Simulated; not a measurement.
# Relaxation around Pb on the Si site in SiO₂

Pb on the Si site in SiO₂, a crystal with space group P3₁21: neutral, in a supercell of 72 atoms. The atoms were relaxed with r²SCAN.

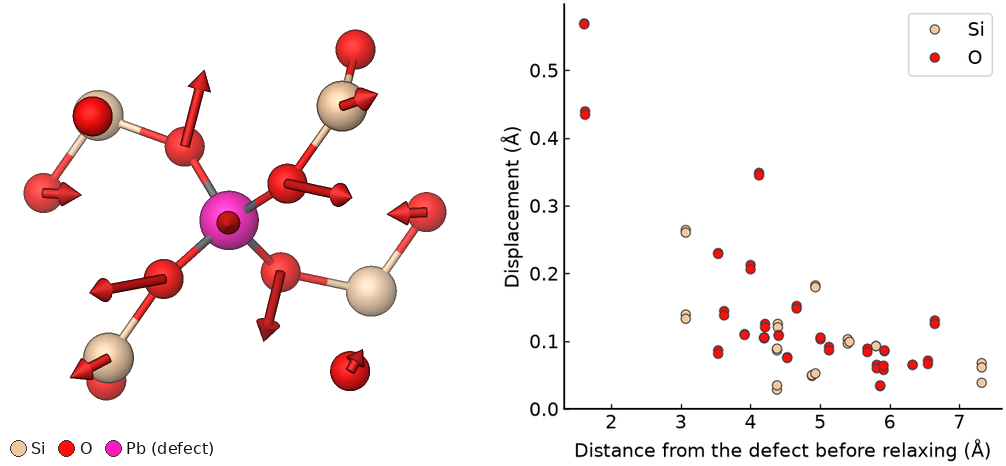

Left: the surroundings of the defect before relaxing, with arrows 3 times as long as the displacements. Right: how far each other atom moves.

The nearest neighbours of the Pb atom are four O. Their distance from it grows from 1.61 to 2.02 Å on average. Pb itself leaves the site's centre by 0.19 Å. The largest displacement of another atom is 0.57 Å; beyond 4.9 Å, half the shortest distance between a defect and its periodic image, no atom moves by more than 0.19 Å.

Run time: 3.3 min on 4 threads of Arm Neoverse V1, shared host (relaxation of atoms, r2SCAN, Si23PbO48, 72 atoms, k-mesh 1×1×1, cutoff 500 eV).
